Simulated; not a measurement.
# CH₈GeOSi: a spread of methods and bases, part 2 of 2

Gaussian basis; the settings change from run to run. Earlier steps stand in the parts before.

### Step 7. revPBE/def2-SVPD

Options: D4 dispersion.

The input, in.yaml:

```yaml
crystal:
  periodic: [false, false, false]
  atoms:
    - {symbol: C, position_ang: [0.578903, 1.922496, -1.001949]}
    - {symbol: Si, position_ang: [0.789529, 0.344320, -0.045035]}
    - {symbol: O, position_ang: [-0.668411, -0.388969, 0.096322]}
    - {symbol: Ge, position_ang: [-1.218720, -1.893609, 0.857274]}
    - {symbol: H, position_ang: [0.183764, 1.721115, -2.000211]}
    - {symbol: H, position_ang: [1.539734, 2.432908, -1.110909]}
    - {symbol: H, position_ang: [-0.110550, 2.597587, -0.489968]}
    - {symbol: H, position_ang: [1.349616, 0.628405, 1.309360]}
    - {symbol: H, position_ang: [1.749438, -0.562194, -0.741921]}
    - {symbol: H, position_ang: [-2.727854, -1.958971, 0.596970]}
    - {symbol: H, position_ang: [-0.907494, -1.824855, 2.362105]}
    - {symbol: H, position_ang: [-0.480756, -3.073435, 0.201863]}
basis:
  gaussian: {orbitals: def2-SVPD}
hamiltonian: {xc: {name: revPBE}, dispersion: d4}
output: {forces: true}
```

On the command line:

```bash
dft run in.yaml --threads 4 --pin off --events-out ev --progress --plain --max-ram 10444MiB
```

Log, cut to the lines that bear on the results:

```text
Functional definition: revPBE
  name "revPBE"
  cite "Zhang & Yang, Phys. Rev. Lett. 80, 890 (1998) doi:10.1103/PhysRevLett.80.890"
  cite "Perdew, Burke & Ernzerhof, Phys. Rev. Lett. 77, 3865 (1996) doi:10.1103/PhysRevLett.77.3865"
[...]
1503 factors; their error is unknown
[...]
mean field -67592.93354178 eV, -2483.9944915243 hartree, gradient 1.7e-5 eV, S^2 0.000000; 0 other end points of the search recorded, 0 dependent functions left out
[...]
reference -67592.93360644 eV, -2483.9944939006 hartree; 34, 34 occupied and 135, 135 virtual orbitals, 1503 factors
Total energy: -67593.62352453 eV, -2484.0198479228 hartree
Atom 0 at     0.578903     1.922496    -1.001949 Å, force     0.009674    -0.091034     0.054618 eV/Å
Atom 1 at     0.789529     0.344320    -0.045035 Å, force     1.156501     0.450078    -0.035520 eV/Å
Atom 2 at    -0.668411    -0.388969     0.096322 Å, force    -1.117514     0.062073    -0.251590 eV/Å
Atom 3 at    -1.218720    -1.893609     0.857274 Å, force    -0.236700    -0.607402     0.304320 eV/Å
Atom 4 at     0.183764     1.721115    -2.000211 Å, force    -0.185159    -0.083391    -0.475578 eV/Å
Atom 5 at     1.539734     2.432908    -1.110909 Å, force     0.441479     0.235358    -0.050523 eV/Å
Atom 6 at    -0.110550     2.597587    -0.489968 Å, force    -0.323471     0.328411     0.234236 eV/Å
Atom 7 at     1.349616     0.628405     1.309360 Å, force     0.116586     0.064980     0.280371 eV/Å
Atom 8 at     1.749438    -0.562194    -0.741921 Å, force     0.200254    -0.184271    -0.149347 eV/Å
Atom 9 at    -2.727854    -1.958971     0.596970 Å, force    -0.230461    -0.007240    -0.041237 eV/Å
Atom 10 at    -0.907494    -1.824855     2.362105 Å, force     0.051764     0.011714     0.230339 eV/Å
Atom 11 at    -0.480756    -3.073435     0.201863 Å, force     0.117046    -0.179276    -0.100091 eV/Å
Dipole moment:    -0.060915    -0.061280     0.022921 e Å
```

It took 2.1 s on 4 threads of Arm Neoverse V2, shared host.

Largest force 1.242 eV/Å, dipole 0.43 D.

### Step 8. PBE0-DH/def2-TZVP

This run has charge +1, multiplicity 2, atoms shaken by 0.15 Å.

The input, in.yaml:

```yaml
crystal:
  periodic: [false, false, false]
  atoms:
    - {symbol: C, position_ang: [0.609631, 1.848901, -0.987619]}
    - {symbol: Si, position_ang: [0.872836, 0.432238, 0.030408]}
    - {symbol: O, position_ang: [-0.798348, -0.419141, 0.096558]}
    - {symbol: Ge, position_ang: [-0.889881, -1.973477, 0.925619]}
    - {symbol: H, position_ang: [0.173210, 1.578218, -2.093855]}
    - {symbol: H, position_ang: [1.636288, 2.423230, -0.926441]}
    - {symbol: H, position_ang: [-0.231565, 2.563362, -0.627106]}
    - {symbol: H, position_ang: [1.474959, 0.776441, 1.419672]}
    - {symbol: H, position_ang: [1.810542, -0.495731, -0.635107]}
    - {symbol: H, position_ang: [-2.638939, -1.869415, 0.717989]}
    - {symbol: H, position_ang: [-0.858393, -1.830977, 2.272838]}
    - {symbol: H, position_ang: [-0.497779, -3.035649, -0.027182]}
basis:
  gaussian: {orbitals: def2-TZVP}
total_charge: 1
magnetization: {spin_polarized: true, initial_magnetization: 1}
hamiltonian: {xc: {name: PBE0-DH}}
```

Launched as before.

Log, cut to the lines that bear on the results:

```text
Functional definition: PBE0-DH
  name "PBE0-DH"
  cite "Brémond & Adamo, J. Chem. Phys. 135, 024106 (2011) doi:10.1063/1.3604569"
  cite "Perdew, Burke & Ernzerhof, Phys. Rev. Lett. 77, 3865 (1996) doi:10.1103/PhysRevLett.77.3865"
[...]
1343 factors; integrals over basis functions are off by at most 1.1e-3 eV
[...]
mean field -67580.72685781 eV, -2483.5459041625 hartree, gradient 7.1e-6 eV, S^2 0.767308; 6 other end points of the search recorded, 0 dependent functions left out
16 core orbitals not correlated: weight in the atoms' cores, before any rotation towards them, 1.000 or more for the frozen orbitals, at most 0.000 for the correlated occupied ones
reference -67580.72688177 eV, -2483.5459050433 hartree; 18, 17 occupied and 161, 162 virtual orbitals, 1343 factors
second order -26.26933884 eV of doubles, -0.00000000 eV of singles
Total energy: -67584.01054913 eV, -2483.6665775928 hartree
```

Wall time 19 s (4 threads of Arm Neoverse V2, shared host); peak memory 0.73 GiB.

⟨S²⟩ 0.767.

### Step 9. B2GP-PLYP/def2-mTZVPP

This run has atoms shaken by 0.08 Å.

The input, in.yaml:

```yaml
crystal:
  periodic: [false, false, false]
  atoms:
    - {symbol: C, position_ang: [0.564859, 2.048159, -1.134260]}
    - {symbol: Si, position_ang: [0.731944, 0.397121, -0.118844]}
    - {symbol: O, position_ang: [-0.582307, -0.415705, 0.219669]}
    - {symbol: Ge, position_ang: [-1.254303, -1.961072, 0.986770]}
    - {symbol: H, position_ang: [0.235176, 1.710378, -2.103434]}
    - {symbol: H, position_ang: [1.376719, 2.399541, -1.131063]}
    - {symbol: H, position_ang: [-0.088522, 2.560800, -0.451099]}
    - {symbol: H, position_ang: [1.182609, 0.722877, 1.216168]}
    - {symbol: H, position_ang: [1.726979, -0.387955, -0.788113]}
    - {symbol: H, position_ang: [-2.786052, -2.047875, 0.577624]}
    - {symbol: H, position_ang: [-0.970610, -1.732037, 2.247704]}
    - {symbol: H, position_ang: [-0.470488, -3.215853, 0.374926]}
basis:
  gaussian: {orbitals: def2-mTZVPP}
hamiltonian: {xc: {name: B2GP-PLYP}}
output: {forces: true}
```

Launched as before.

Log, cut to the lines that bear on the results:

```text
Functional definition: B2GP-PLYP
  name "B2GP-PLYP"
  cite "Karton, Tarnopolsky, Lamère, Schatz & Martin, J. Phys. Chem. A 112, 12868 (2008) doi:10.1021/jp801805p"
  cite "Becke, Phys. Rev. A 38, 3098 (1988) doi:10.1103/PhysRevA.38.3098"
  cite "Lee, Yang & Parr, Phys. Rev. B 37, 785 (1988) doi:10.1103/PhysRevB.37.785"
[...]
1363 factors; integrals over basis functions are off by at most 1.3e-3 eV
[...]
mean field -67580.74914291 eV, -2483.5467231250 hartree, gradient 9.8e-6 eV, S^2 0.000000; 0 other end points of the search recorded, 0 dependent functions left out
16 core orbitals not correlated: weight in the atoms' cores, before any rotation towards them, 1.000 or more for the frozen orbitals, at most 0.000 for the correlated occupied ones
reference -67580.74928074 eV, -2483.5467281901 hartree; 18, 18 occupied and 112, 112 virtual orbitals, 1363 factors
[...]
Atom 2 at    -0.582307    -0.415705     0.219669 Å, force    -2.676539    -2.111372    -0.019401 eV/Å
Atom 3 at    -1.254303    -1.961072     0.986770 Å, force    -0.826386    -0.546783    -7.175888 eV/Å
Atom 4 at     0.235176     1.710378    -2.103434 Å, force    -0.569540     0.725743    -0.236939 eV/Å
Atom 5 at     1.376719     2.399541    -1.131063 Å, force    11.803660     5.339738    -0.241571 eV/Å
Atom 6 at    -0.088522     2.560800    -0.451099 Å, force    -0.733397     0.747417    -0.684417 eV/Å
Atom 7 at     1.182609     0.722877     1.216168 Å, force     0.748744     0.457760     0.531557 eV/Å
Atom 8 at     1.726979    -0.387955    -0.788113 Å, force     0.633845    -0.705622    -0.437789 eV/Å
Atom 9 at    -2.786052    -2.047875     0.577624 Å, force     1.067975     0.122585     0.357133 eV/Å
Atom 10 at    -0.970610    -1.732037     2.247704 Å, force     1.040091     0.760525     6.008919 eV/Å
Atom 11 at    -0.470488    -3.215853     0.374926 Å, force    -0.587145     0.931496     0.446028 eV/Å
Dipole moment:    -0.192488    -0.341758     0.182729 e Å
```

Run time: 6.5 s. Hardware: 4 threads of Arm Neoverse V2, shared host; peak memory 0.53 GiB.

Largest force 13.419 eV/Å, dipole 2.08 D.

### Step 10. r2SCAN/cc-pVTZ-DK

Set apart from the defaults: charge +1, multiplicity 2, coordinates scaled by 1.12, density fitting with cc-pVTZ-jkfit, D3(BJ) dispersion, relativity set to scalar.

The input, in.yaml:

```yaml
crystal:
  periodic: [false, false, false]
  atoms:
    - {symbol: C, position_ang: [0.648372, 2.153195, -1.122183]}
    - {symbol: Si, position_ang: [0.884272, 0.385638, -0.050440]}
    - {symbol: O, position_ang: [-0.748620, -0.435645, 0.107881]}
    - {symbol: Ge, position_ang: [-1.364966, -2.120842, 0.960147]}
    - {symbol: H, position_ang: [0.205816, 1.927649, -2.240236]}
    - {symbol: H, position_ang: [1.724502, 2.724857, -1.244218]}
    - {symbol: H, position_ang: [-0.123816, 2.909298, -0.548765]}
    - {symbol: H, position_ang: [1.511570, 0.703814, 1.466483]}
    - {symbol: H, position_ang: [1.959370, -0.629657, -0.830951]}
    - {symbol: H, position_ang: [-3.055196, -2.194047, 0.668607]}
    - {symbol: H, position_ang: [-1.016393, -2.043837, 2.645557]}
    - {symbol: H, position_ang: [-0.538447, -3.442247, 0.226086]}
basis:
  gaussian: {orbitals: cc-pVTZ-DK, fitting: {mean_field: cc-pVTZ-jkfit}}
total_charge: 1
magnetization: {spin_polarized: true, initial_magnetization: 1}
hamiltonian: {xc: {name: r2SCAN}, dispersion: d3bj, pseudopotentials: {relativity: scalar}}
```

Same command.

Log, cut to the lines that bear on the results:

```text
Warning: the engine holds no damping parameters fitted to this dispersion correction and functional, so the run takes those fitted to r2scan beside the three-body term, which d3bj leaves out (hamiltonian.dispersion, under Limitations)
Functional definition: r2SCAN
  name "r2SCAN"
  cite "Furness, Kaplan, Ning, Perdew & Sun, J. Phys. Chem. Lett. 11, 8208 (2020) doi:10.1021/acs.jpclett.0c02405"
  cite "Furness, Kaplan, Ning, Perdew & Sun, J. Phys. Chem. Lett. 11, 9248 (2020) doi:10.1021/acs.jpclett.0c03077"
  parent r2scan
[...]
726 factors; integrals over basis functions are off by at most 7.6e-1 eV
[...]
mean field -68210.01133371 eV, -2506.6716821077 hartree, gradient 8.5e-6 eV, S^2 0.764136; 8 other end points of the search recorded, 0 dependent functions left out
reference -68210.01135296 eV, -2506.6716828151 hartree; 34, 33 occupied and 215, 216 virtual orbitals, 726 factors
Total energy: -68210.07671088 eV, -2506.6740846743 hartree
Relativity: scalar
```

It took 30 s on 4 threads of Arm Neoverse V2, shared host; peak memory 0.6 GiB.

⟨S²⟩ 0.764.

### Step 11. The runs in one table

| level | charge | multiplicity | geometry | functions | energy (eV) | time |
| --- | --- | --- | --- | --- | --- | --- |
| revPBE/def2-TZVPD | -1 | 2 | relaxed | 246 | -67606.386 | 61 s |
| BLYP/def2-TZVP | 1 | 2 | shaken | 195 | -67603.176 | 8.5 s |
| SVWN5/def2-mTZVP | 0 | 1 | relaxed | 125 | -67469.673 | 0.9 s |
| revPBE0/def2-TZVPP | 0 | 1 | shaken | 264 | -67605.080 | 3.1 s |
| wPBEh/cc-pVTZ | 0 | 1 | shaken, point charge | 249 | -67601.161 | 3.7 s |
| revPBE/def2-SVPD | 0 | 1 | relaxed | 169 | -67593.624 | 2.1 s |
| PBE0-DH/def2-TZVP | 1 | 2 | shaken | 195 | -67584.011 | 19 s |
| B2GP-PLYP/def2-mTZVPP | 0 | 1 | shaken | 146 | -67588.573 | 6.5 s |
| r2SCAN/cc-pVTZ-DK | 1 | 2 | scaled | 249 | -68210.077 | 30 s |

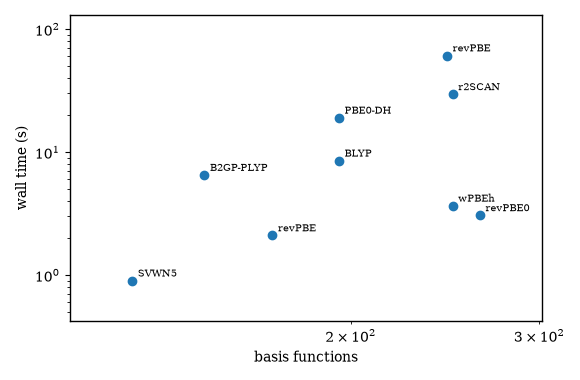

Wall time against the number of basis functions (shared host).

### Step 12. Results

What follows sums up all 2 parts.

```
                                         quantity                    value
                                             runs                        9
                                         quickest  SVWN5/def2-mTZVP, 0.9 s
                                          slowest  revPBE/def2-TZVPD, 61 s
spread of total energies, same state and geometry                 124.0 eV
                  dipole, same state and geometry           0.43 to 0.50 D
```

**Reading.** revPBE/def2-TZVPD took 68 times as long as SVWN5/def2-mTZVP. The jobs differ in tasks and options as well as level. Total energies at one charge and spin differ by 124 eV between levels, so only differences within one level mean anything. At the PBE0-D4/def2-TZVP geometry and in the same state, runs without warnings or point charges leave forces up to 1.24 eV/Å (revPBE/def2-SVPD), against 13.4 eV/Å where the atoms were moved.
